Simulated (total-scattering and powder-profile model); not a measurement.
# SrLiGaF₆: how vibrations blur the distances

SrLiGaF₆, trigonal, space group P3̄1c (No. 163), a = 5.232 Å and c = 10.468 Å (computed by DFT). G(r) was computed for X-rays from the same positions with three strengths of thermal motion, and cut at Q = 22 Å⁻¹.

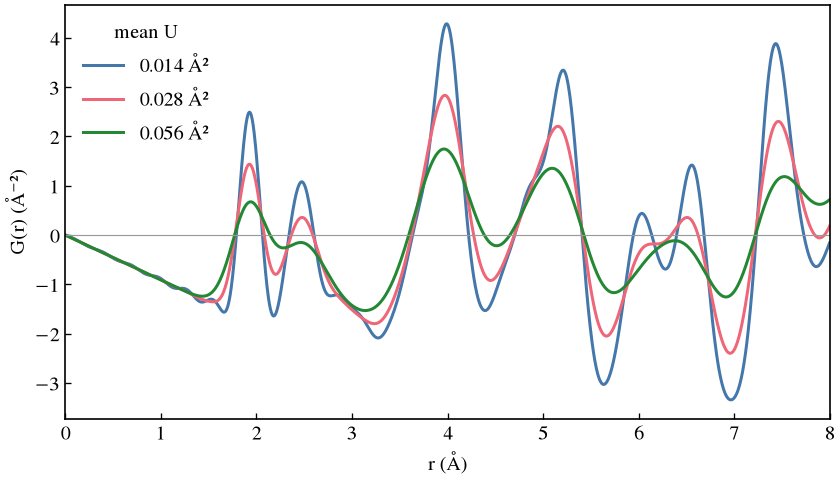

The highest peak shown, at 3.99 Å, sinks from 4.3 to 1.7 Å⁻² as the mean square displacement of the atoms (along one direction) goes from 0.014 to 0.056 Å². A pair's distance spreads by the displacements of both atoms, so its peak has the variance Uᵢ + Uⱼ; the number of pairs, and with it the area, stays. The model lets near neighbours move partly together, which keeps the first peaks sharper than the far ones. Whether SrLiGaF₆ takes this structure at room conditions isn't tested here.
